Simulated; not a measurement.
# NbN (P6_3/mmc): one cell, many starting occupations, part 2 of 2

How far apart do the states of NbN (P6_3/mmc) lie when only the starting occupations change? Cell and atoms stay fixed.

DFT PBE without U, plane waves, PAW. Earlier steps stand in the parts before.

### Step 5. Random orbitals: fully mixed, first filling

Input file input.yaml:

```yaml
crystal:
  lattice:
    - [2.9670017, 0.0, 0.0]
    - [-2.9670017, 5.1389977, 0.0]
    - [0.0, 0.0, 5.53800106]
  atoms:
    - { symbol: Nb, position: [0.3333333333, 0.3333333334, 0.25], spin: 2.0 }
    - { symbol: Nb, position: [0.6666666667, 0.1666666666, 0.75], spin: 2.0 }
    - { symbol: "N", position: [0.0, 0.0, 0.0] }
    - { symbol: "N", position: [0.0, 0.0, 0.5] }
    - { symbol: Nb, position: [0.3333333333, 0.8333333333, 0.25], spin: -2.0 }
    - { symbol: Nb, position: [0.6666666667, 0.6666666666, 0.75], spin: -2.0 }
    - { symbol: "N", position: [0.0, 0.5, 0.0] }
    - { symbol: "N", position: [0.0, 0.5, 0.5] }
basis:
  ecutwfc: 420
  ecutrho_ratio: 4
kpoints:
  mp_grid: { grid: [7, 7, 4] }
hamiltonian:
  xc: pbe
  hubbard:
    sites:
      - { site: 0, l: d, u_eff: 0.0, starting_ns: [{ spin: up, occupation_matrix: s0up }, { spin: down, occupation_matrix: s0down }] }
      - { site: 1, l: d, u_eff: 0.0, starting_ns: [{ spin: up, occupation_matrix: s1up }, { spin: down, occupation_matrix: s1down }] }
      - { site: 4, l: d, u_eff: 0.0, starting_ns: [{ spin: up, occupation_matrix: s4up }, { spin: down, occupation_matrix: s4down }] }
      - { site: 5, l: d, u_eff: 0.0, starting_ns: [{ spin: up, occupation_matrix: s5up }, { spin: down, occupation_matrix: s5down }] }
    occupation_matrices:
      s0up:
        matrix:
          - [0.22425, -0.32049, -0.03552, 0.02831, -0.21805]
          - [-0.32049, 0.63481, -0.01877, -0.27861, 0.15935]
          - [-0.03552, -0.01877, 0.07577, 0.15096, 0.15959]
          - [0.02831, -0.27861, 0.15096, 0.5139, 0.35222]
          - [-0.21805, 0.15935, 0.15959, 0.35222, 0.55127]
      s0down:
        matrix:
          - [0.02, 0.0, 0.0, 0.0, 0.0]
          - [0.0, 0.02, 0.0, 0.0, 0.0]
          - [0.0, 0.0, 0.02, 0.0, 0.0]
          - [0.0, 0.0, 0.0, 0.02, 0.0]
          - [0.0, 0.0, 0.0, 0.0, 0.02]
      s1up:
        matrix:
          - [0.37356, -0.17558, 0.42362, 0.00966, 0.02238]
          - [-0.17558, 0.87628, 0.09767, 0.15869, 0.12125]
          - [0.42362, 0.09767, 0.65095, 0.07707, 0.07983]
          - [0.00966, 0.15869, 0.07707, 0.05502, 0.02875]
          - [0.02238, 0.12125, 0.07983, 0.02875, 0.0442]
      s1down:
        matrix:
          - [0.02, 0.0, 0.0, 0.0, 0.0]
          - [0.0, 0.02, 0.0, 0.0, 0.0]
          - [0.0, 0.0, 0.02, 0.0, 0.0]
          - [0.0, 0.0, 0.0, 0.02, 0.0]
          - [0.0, 0.0, 0.0, 0.0, 0.02]
      s4up:
        matrix:
          - [0.02, 0.0, 0.0, 0.0, 0.0]
          - [0.0, 0.02, 0.0, 0.0, 0.0]
          - [0.0, 0.0, 0.02, 0.0, 0.0]
          - [0.0, 0.0, 0.0, 0.02, 0.0]
          - [0.0, 0.0, 0.0, 0.0, 0.02]
      s4down:
        matrix:
          - [0.04292, -0.06334, 0.04641, -0.09102, -0.08246]
          - [-0.06334, 0.21206, -0.17939, 0.15571, 0.29177]
          - [0.04641, -0.17939, 0.26763, 0.10359, -0.35897]
          - [-0.09102, 0.15571, 0.10359, 0.92082, -0.03232]
          - [-0.08246, 0.29177, -0.35897, -0.03232, 0.55657]
      s5up:
        matrix:
          - [0.02, 0.0, 0.0, 0.0, 0.0]
          - [0.0, 0.02, 0.0, 0.0, 0.0]
          - [0.0, 0.0, 0.02, 0.0, 0.0]
          - [0.0, 0.0, 0.0, 0.02, 0.0]
          - [0.0, 0.0, 0.0, 0.0, 0.02]
      s5down:
        matrix:
          - [0.52716, 0.39632, 0.19359, -0.09235, 0.14668]
          - [0.39632, 0.50579, 0.10107, 0.21138, -0.11636]
          - [0.19359, 0.10107, 0.10822, -0.11611, 0.12186]
          - [-0.09235, 0.21138, -0.11611, 0.4934, -0.39866]
          - [0.14668, -0.11636, 0.12186, -0.39866, 0.36543]
    ns_hold: { iters: 5 }
scf:
  occupations: { method: gaussian, width: 0.05 }
  lower_state_search: "off"
  max_iter: 150
output:
  forces: true
  stress: true
  eigenvalues: true
  populations: true
  hubbard:
    sites:
      - { site: 0, l: d }
      - { site: 1, l: d }
      - { site: 4, l: d }
      - { site: 5, l: d }
  write_density: true
  write_potential: true
  elf: true
  volumetric_format: npy
magnetization:
  spin_polarized: true
```

The typed matrices are held for 5 cycles.

The run is started by

```console
$ dft run input.yaml --threads 4 --pin off --max-ram 6144MiB --backend cpu --events-out ev --progress --plain --runs-dir out
```

Output, cut to the lines that bear on the results:

```text
Warning: crystal.symmetry: narrowed to the stabiliser of the occupation matrices — unitary ops 8 → 1, anti-unitary 8 → 0; lowered by the specified shells (site 0, l: d), (site 1, l: d), (site 4, l: d), (site 5, l: d); largest admitted image defect 4.4e-16, smallest excluded 5.4e-1 — at a [...]
Warning: RAYON_NUM_THREADS=4 ignored (pool sized by the plan → 4); use --threads N
Nb: projections on atomic orbitals take those of the free atom [Ar 3d10] 4s2 4p6 4d4 5s1, of charge +0.00 (hamiltonian.pseudopotentials.projection_atoms); the dataset's partial waves leave at most 4.9e-6 of an orbital's norm unspanned inside its sphere
N: projections on atomic orbitals take those of the free atom [He] 2s2 2p3, of charge +0.00 (hamiltonian.pseudopotentials.projection_atoms); the dataset's partial waves leave at most 9.3e-9 of an orbital's norm unspanned inside its sphere
[...]
WARN: the starting moments were not kept: the SCF closed with an absolute magnetisation of 7.6e-6 μB, where they sum to 8 μB in size (4 sites). That is at most 0.1 of that sum. Measured as dr2_m measures the in/out step, that magnetisation stands 4.2e-12 eV from none, at or under the [...]
WARN: hamiltonian.hubbard: on 4 of 8 specified blocks the occupation matrix of this SCF's result fails the test of the specified filling. At site 0 ↑ (sites count from 0 in the list of atoms of the cell that this SCF solves) the least filled combination of the orbitals specified full has [...]
  specified occupation → Nb4 d_4D dn: matrix, ‖Δ‖_F = 1.0274, Tr Δ = +0.0196, displaced = 1.1128, d_λ = 0.9148; orbital distance = 1.3922
  Nb5 d_4D: site group D3h (-6m2); on the run's cell C2v (mm2)
  Nb5 d_4D up     Tr n = 1.9804  λ = 0.299 0.299 0.444 0.446 0.493  [2× xz 0.50 E''(1.00)/A2(0.50) | 2× xy 0.50 E'(1.00)/A1(0.50) | z2 1.00 A1'(1.00)/A1(1.00)]
  Nb5 d_4D dn     Tr n = 1.9804  λ = 0.299 0.299 0.444 0.446 0.493  [2× xz 0.50 E''(1.00)/A2(0.50) | 2× xy 0.50 E'(1.00)/A1(0.50) | z2 1.00 A1'(1.00)/A1(1.00)]
  specified occupation → Nb5 d_4D up: matrix, ‖Δ‖_F = 0.8604, Tr Δ = -1.8804, displaced = 0.9402, d_λ = 0.8604; orbital distance = 0.0000
  specified occupation → Nb5 d_4D dn: matrix, ‖Δ‖_F = 1.0243, Tr Δ = +0.0196, displaced = 1.1136, d_λ = 0.9148; orbital distance = 1.2530
  Tr n, λ and their labels are of the run-group-symmetrised matrices; stabiliser: 32 of 32 elements of G0×{1,Θ} (closed), max defect 2.7e-6 at τ = 4.2e-3
```

It took 66 s on 4 threads of Arm Neoverse V2, shared host; peak memory 0.96 GiB.

Result: no gap, pressure 5.3 GPa, no moment over 0.05 μB in any sphere, largest force component 0.00 eV/Å, 1 symmetry operation imposed. The program reports that the typed filling wasn't kept.

The shells' filling, with natural orbitals sorted by occupation:

```csv
shell,channel,electrons,over 0.8,0.2 to 0.8,under 0.2
Nb 4d (atom 1),up,1.98,0,5,0
Nb 4d (atom 1),down,1.98,0,5,0
```

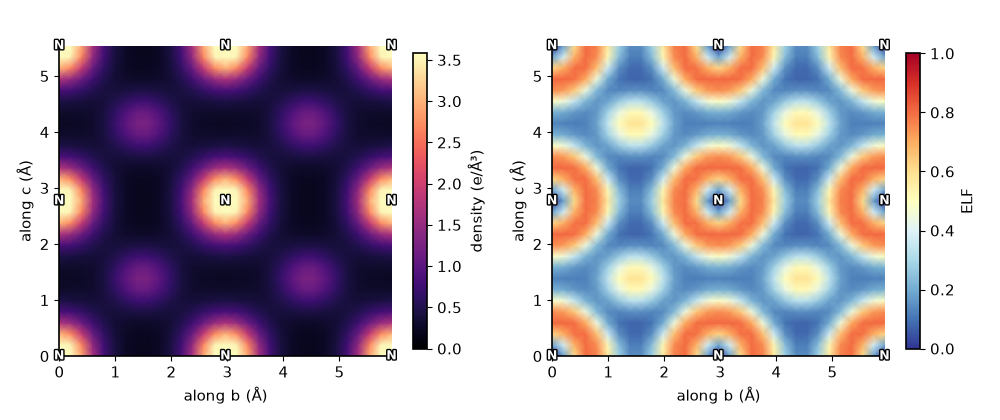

Density (left) and ELF (right) in a lattice plane of the grid's cell (edges 5.93 and 5.54 Å, at 0.000 of the third edge), which holds N. Only atoms in the plane are labelled. Both are smooth fields of the valence electrons: close to the nuclei they are not physical.

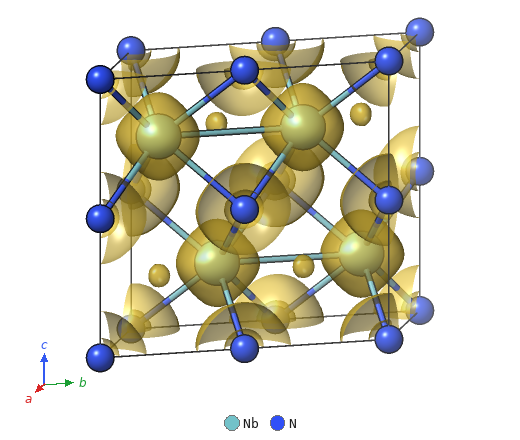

Surface of ELF = 0.61, drawn in one cell.

The highest ELF values outside the cores: 0.81 in the shell around N, 0.7 Å from N; 0.67 between the atoms, 1.7 Å from Nb.

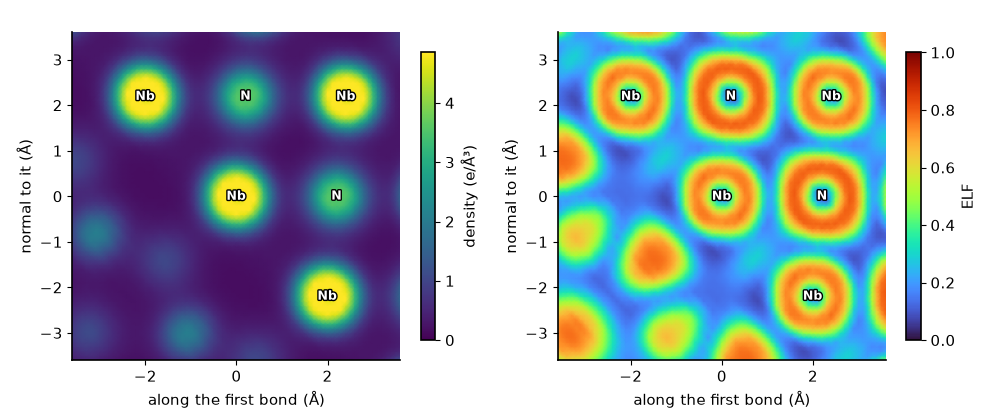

Density and ELF in the plane through atom 1 (Nb) and two of its nearest N neighbours; the density scale stops at 4.85 e/Å³.

### Step 6. Random orbitals: drawn by pairs, first filling

input.yaml: that of step 5 with these lines changed.

```diff
@@ -30,7 +30,7 @@
         matrix:
-          - [0.22425, -0.32049, -0.03552, 0.02831, -0.21805]
-          - [-0.32049, 0.63481, -0.01877, -0.27861, 0.15935]
-          - [-0.03552, -0.01877, 0.07577, 0.15096, 0.15959]
-          - [0.02831, -0.27861, 0.15096, 0.5139, 0.35222]
-          - [-0.21805, 0.15935, 0.15959, 0.35222, 0.55127]
+          - [0.73413, 0.41042, 0.0, 0.0, 0.0]
+          - [0.41042, 0.25587, 0.0, 0.0, 0.0]
+          - [0.0, 0.0, 0.02, 0.0, 0.0]
+          - [0.0, 0.0, 0.0, 0.97, 0.0]
+          - [0.0, 0.0, 0.0, 0.0, 0.02]
       s0down:
@@ -44,7 +44,7 @@
         matrix:
-          - [0.37356, -0.17558, 0.42362, 0.00966, 0.02238]
-          - [-0.17558, 0.87628, 0.09767, 0.15869, 0.12125]
-          - [0.42362, 0.09767, 0.65095, 0.07707, 0.07983]
-          - [0.00966, 0.15869, 0.07707, 0.05502, 0.02875]
-          - [0.02238, 0.12125, 0.07983, 0.02875, 0.0442]
+          - [0.97, 0.0, 0.0, 0.0, 0.0]
+          - [0.0, 0.02, 0.0, 0.0, 0.0]
+          - [0.0, 0.0, 0.02, 0.0, 0.0]
+          - [0.0, 0.0, 0.0, 0.02, 0.0]
+          - [0.0, 0.0, 0.0, 0.0, 0.97]
       s1down:
@@ -65,7 +65,7 @@
         matrix:
-          - [0.04292, -0.06334, 0.04641, -0.09102, -0.08246]
-          - [-0.06334, 0.21206, -0.17939, 0.15571, 0.29177]
-          - [0.04641, -0.17939, 0.26763, 0.10359, -0.35897]
-          - [-0.09102, 0.15571, 0.10359, 0.92082, -0.03232]
-          - [-0.08246, 0.29177, -0.35897, -0.03232, 0.55657]
+          - [0.02, 0.0, 0.0, 0.0, 0.0]
+          - [0.0, 0.73413, -0.41042, 0.0, 0.0]
+          - [0.0, -0.41042, 0.25587, 0.0, 0.0]
+          - [0.0, 0.0, 0.0, 0.97, 0.0]
+          - [0.0, 0.0, 0.0, 0.0, 0.02]
       s5up:
@@ -79,8 +79,8 @@
         matrix:
-          - [0.52716, 0.39632, 0.19359, -0.09235, 0.14668]
-          - [0.39632, 0.50579, 0.10107, 0.21138, -0.11636]
-          - [0.19359, 0.10107, 0.10822, -0.11611, 0.12186]
-          - [-0.09235, 0.21138, -0.11611, 0.4934, -0.39866]
-          - [0.14668, -0.11636, 0.12186, -0.39866, 0.36543]
-    ns_hold: { iters: 5 }
+          - [0.97, 0.0, 0.0, 0.0, 0.0]
+          - [0.0, 0.02, 0.0, 0.0, 0.0]
+          - [0.0, 0.0, 0.73413, 0.41042, 0.0]
+          - [0.0, 0.0, 0.41042, 0.25587, 0.0]
+          - [0.0, 0.0, 0.0, 0.0, 0.02]
+    ns_hold: { iters: 12 }
 scf:
@@ -100,6 +100,2 @@
       - { site: 5, l: d }
-  write_density: true
-  write_potential: true
-  elf: true
-  volumetric_format: npy
 magnetization:
```

The typed matrices put 0.97 on the chosen orbitals and 0.02 on the others, and are held for 12 cycles.

The run is started by

```console
$ dft run input.yaml --threads 4 --pin off --max-ram 6144MiB --backend cpu --events-out ev --progress --plain --runs-dir out
```

Output, cut to the lines that bear on the results:

```text
Warning: crystal.symmetry: narrowed to the stabiliser of the occupation matrices — unitary ops 8 → 1, anti-unitary 8 → 0; lowered by the specified shells (site 0, l: d), (site 1, l: d), (site 4, l: d), (site 5, l: d); largest admitted image defect 4.4e-16, smallest excluded 8.2e-1 — at a [...]
Warning: RAYON_NUM_THREADS=4 ignored (pool sized by the plan → 4); use --threads N
Nb: projections on atomic orbitals take those of the free atom [Ar 3d10] 4s2 4p6 4d4 5s1, of charge +0.00 (hamiltonian.pseudopotentials.projection_atoms); the dataset's partial waves leave at most 4.9e-6 of an orbital's norm unspanned inside its sphere
N: projections on atomic orbitals take those of the free atom [He] 2s2 2p3, of charge +0.00 (hamiltonian.pseudopotentials.projection_atoms); the dataset's partial waves leave at most 9.3e-9 of an orbital's norm unspanned inside its sphere
[...]
WARN: the starting moments were not kept: the SCF closed with an absolute magnetisation of 3.2e-6 μB, where they sum to 8 μB in size (4 sites). That is at most 0.1 of that sum. Measured as dr2_m measures the in/out step, that magnetisation stands 7.6e-13 eV from none, at or under the [...]
WARN: hamiltonian.hubbard: on 4 of 8 specified blocks the occupation matrix of this SCF's result fails the test of the specified filling. At site 0 ↑ (sites count from 0 in the list of atoms of the cell that this SCF solves) the least filled combination of the orbitals specified full has [...]
  specified occupation → Nb4 d_4D dn: matrix, ‖Δ‖_F = 1.0978, Tr Δ = +0.0196, displaced = 1.1849, d_λ = 0.9148; orbital distance = 1.5811
  Nb5 d_4D: site group D3h (-6m2); on the run's cell C2v (mm2)
  Nb5 d_4D up     Tr n = 1.9804  λ = 0.299 0.299 0.444 0.446 0.493  [2× xz 0.50 E''(1.00)/A2(0.50) | 2× xy 0.50 E'(1.00)/A1(0.50) | z2 1.00 A1'(1.00)/A1(1.00)]
  Nb5 d_4D dn     Tr n = 1.9804  λ = 0.299 0.299 0.444 0.446 0.493  [2× xz 0.50 E''(1.00)/A2(0.50) | 2× xy 0.50 E'(1.00)/A1(0.50) | z2 1.00 A1'(1.00)/A1(1.00)]
  specified occupation → Nb5 d_4D up: matrix, ‖Δ‖_F = 0.8604, Tr Δ = -1.8804, displaced = 0.9402, d_λ = 0.8604; orbital distance = 0.0000
  specified occupation → Nb5 d_4D dn: matrix, ‖Δ‖_F = 1.0236, Tr Δ = +0.0196, displaced = 1.1060, d_λ = 0.9148; orbital distance = 1.1188
  Tr n, λ and their labels are of the run-group-symmetrised matrices; stabiliser: 32 of 32 elements of G0×{1,Θ} (closed), max defect 1.3e-6 at τ = 4.2e-3
```

Wall time 2.1 min (4 threads of Arm Neoverse V2, shared host); peak memory 0.96 GiB.

It ends with no gap, pressure 5.3 GPa, no moment over 0.05 μB in any sphere, largest force component 0.00 eV/Å, 1 symmetry operation imposed. The program reports that the typed filling wasn't kept.

How the shells are filled (orbitals counted by the eigenvalues of the occupation matrices):

```
         shell  channel  electrons  over 0.8  0.2 to 0.8  under 0.2
Nb 4d (atom 1)       up       1.98         0           5          0
Nb 4d (atom 1)     down       1.98         0           5          0
```

### Step 7. From atoms, default search

Input file input.yaml:

```yaml
crystal:
  lattice:
    - [2.9670017, 0.0, 0.0]
    - [-2.9670017, 5.1389977, 0.0]
    - [0.0, 0.0, 5.53800106]
  atoms:
    - { symbol: Nb, position: [0.3333333333, 0.3333333334, 0.25], spin: 2.0 }
    - { symbol: Nb, position: [0.6666666667, 0.1666666666, 0.75], spin: 2.0 }
    - { symbol: "N", position: [0.0, 0.0, 0.0] }
    - { symbol: "N", position: [0.0, 0.0, 0.5] }
    - { symbol: Nb, position: [0.3333333333, 0.8333333333, 0.25], spin: -2.0 }
    - { symbol: Nb, position: [0.6666666667, 0.6666666666, 0.75], spin: -2.0 }
    - { symbol: "N", position: [0.0, 0.5, 0.0] }
    - { symbol: "N", position: [0.0, 0.5, 0.5] }
basis:
  ecutwfc: 420
  ecutrho_ratio: 4
kpoints:
  mp_grid: { grid: [7, 7, 4] }
hamiltonian:
  xc: pbe
scf:
  occupations: { method: gaussian, width: 0.05 }
output:
  forces: true
  stress: true
  eigenvalues: true
  populations: true
  hubbard:
    sites:
      - { site: 0, l: d }
      - { site: 1, l: d }
      - { site: 4, l: d }
      - { site: 5, l: d }
  write_density: true
  write_potential: true
  elf: true
  volumetric_format: npy
magnetization:
  spin_polarized: true
```

The run is started by

```console
$ dft run input.yaml --threads 4 --pin off --max-ram 6144MiB --backend cpu --events-out ev --progress --plain --runs-dir out
```

Output, cut to the lines that bear on the results:

```text
Warning: RAYON_NUM_THREADS=4 ignored (pool sized by the plan → 4); use --threads N
[...]
[... 4 set-up lines as earlier in the session ...]
[...]
Crystal: 8 atoms, lattice volume = 84.440 Å³
Basis set: ecut = 420 eV, 1639 PW (Γ), exchange–correlation on 40×80×80 points (8 copies of the dense FFT grid, shifted against one another)
Bands: 48, of which v1, the nominal top of the filled ones, is band 36 counted from 1 (35 counted from 0)
[... 2 set-up lines as earlier in the session ...]
[...]
WARN: the translation (0, 0.5, 0) carries every atom to within crystal.symmetry.tolerance of an atom of its element with the starting moment reversed, but both spin channels are solved: site 0 translated lies 7.07e-11 (fractional; 2.57e-10 Å) from site 4 (counted from 0 in this solve's [...]
WARN: the starting moments were not kept: the SCF closed with an absolute magnetisation of 7.8e-7 μB, where they sum to 8 μB in size (4 sites). That is at most 0.1 of that sum. Measured as dr2_m measures the in/out step, that magnetisation stands 3.9e-14 eV from none, at or under the [...]
  Nb4 d_4D up     Tr n = 1.9917  λ = 0.303 0.303 0.445 0.448 0.493  [2× xz 0.50 E''(1.00)/A2(0.50) | 2× xy 0.50 E'(1.00)/A1(0.50) | z2 1.00 A1'(1.00)/A1(1.00)]
  Nb4 d_4D dn     Tr n = 1.9917  λ = 0.303 0.303 0.445 0.448 0.493  [2× xz 0.50 E''(1.00)/A2(0.50) | 2× xy 0.50 E'(1.00)/A1(0.50) | z2 1.00 A1'(1.00)/A1(1.00)]
  Nb5 d_4D: site group D3h (-6m2); on the run's cell C2v (mm2)
  Nb5 d_4D up     Tr n = 1.9917  λ = 0.303 0.303 0.445 0.448 0.493  [2× xz 0.50 E''(1.00)/A2(0.50) | 2× xy 0.50 E'(1.00)/A1(0.50) | z2 1.00 A1'(1.00)/A1(1.00)]
  Nb5 d_4D dn     Tr n = 1.9917  λ = 0.303 0.303 0.445 0.448 0.493  [2× xz 0.50 E''(1.00)/A2(0.50) | 2× xy 0.50 E'(1.00)/A1(0.50) | z2 1.00 A1'(1.00)/A1(1.00)]
  Tr n, λ and their labels are of the run-group-symmetrised matrices; stabiliser: 32 of 32 elements of G0×{1,Θ} (closed), max defect 4.1e-7 at τ = 4.2e-3
```

Wall time 18 s (4 threads of Arm Neoverse V2, shared host); peak memory 0.74 GiB.

End state: no gap, pressure 5.3 GPa, no moment over 0.05 μB in any sphere, largest force component 0.00 eV/Å, 8 symmetry operations imposed.

The shells' filling, with natural orbitals sorted by occupation:

| shell | channel | electrons | over 0.8 | 0.2 to 0.8 | under 0.2 |
| --- | --- | --- | --- | --- | --- |
| Nb 4d (atom 1) | up | 1.99 | 0 | 5 | 0 |
| Nb 4d (atom 1) | down | 1.99 | 0 | 5 | 0 |

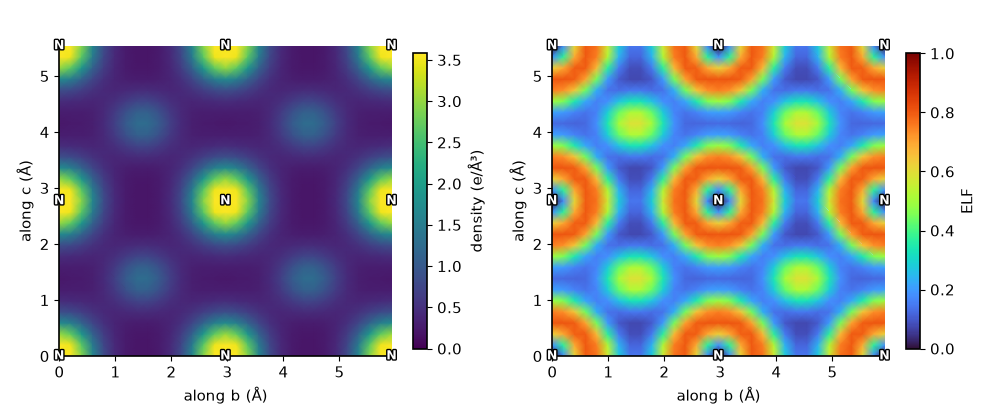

Density (left) and ELF (right) in a lattice plane of the grid's cell (edges 5.93 and 5.54 Å, at 0.000 of the third edge), which holds N. Only atoms in the plane are labelled. Both are smooth fields of the valence electrons: close to the nuclei they are not physical.

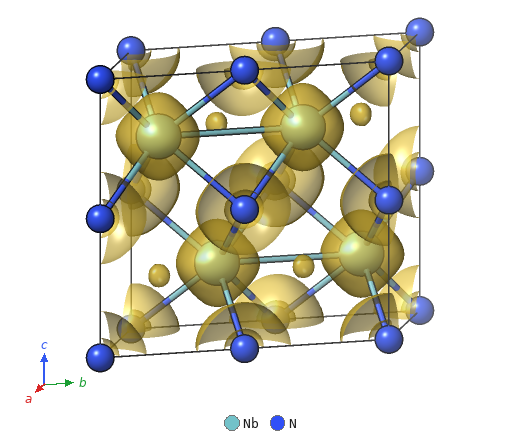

Surface of ELF = 0.61, drawn in one cell.

Maxima of ELF outside the ion cores: 0.81 in the shell around N, 0.7 Å from N; 0.67 between the atoms, 1.7 Å from Nb.

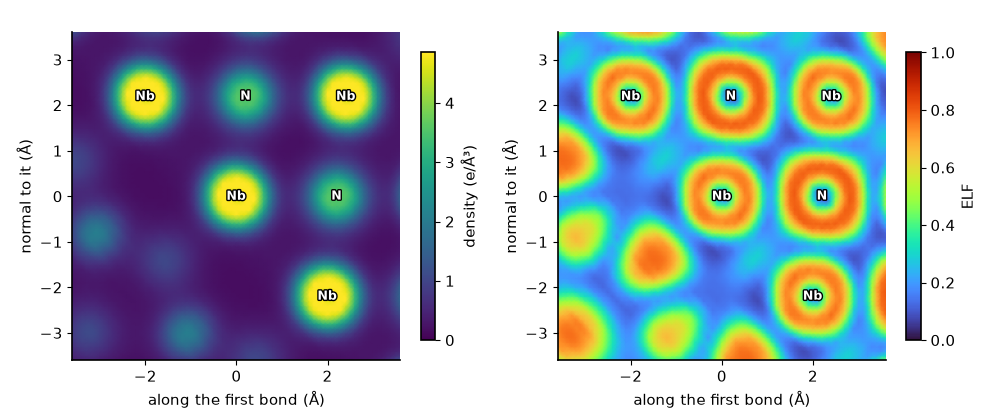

Density and ELF in the plane through atom 1 (Nb) and two of its nearest N neighbours; the density scale stops at 4.85 e/Å³.

### Step 8. Results

This closing draws on all 2 parts.

Energies count from the lowest free state and have the smearing extrapolated to zero.

| start | energy (meV/atom) | gap (eV) | pressure (GPa) | largest moment (μB) | SCF cycles | time |
| --- | --- | --- | --- | --- | --- | --- |
| from atoms, default search | 0.0 | metal | 5.3 | 0.00 | 10 | 18 s |
| from atoms, symmetry kept, no search | 0.0 | metal | 5.3 | 0.00 | 14 | 11 s |
| random orbitals: drawn by pairs, first filling | 0.0 | metal | 5.3 | 0.00 | 36 | 2.1 min |
| random orbitals: single harmonics, first filling | 0.0 | metal | 5.3 | 0.00 | 29 | 32 s |
| random orbitals: fully mixed, first filling | 0.0 | metal | 5.3 | 0.00 | 22 | 66 s |
| natural orbitals of the symmetric run, filled by rank | 0.0 | metal | 5.3 | 0.00 | 27 | 26 s |

The 6 free runs end within about 1 meV/atom of each other. The run with the program's default settings reaches the lowest one found. The lowest state found need not be the ground state, and the geometry wasn't relaxed for any of them.
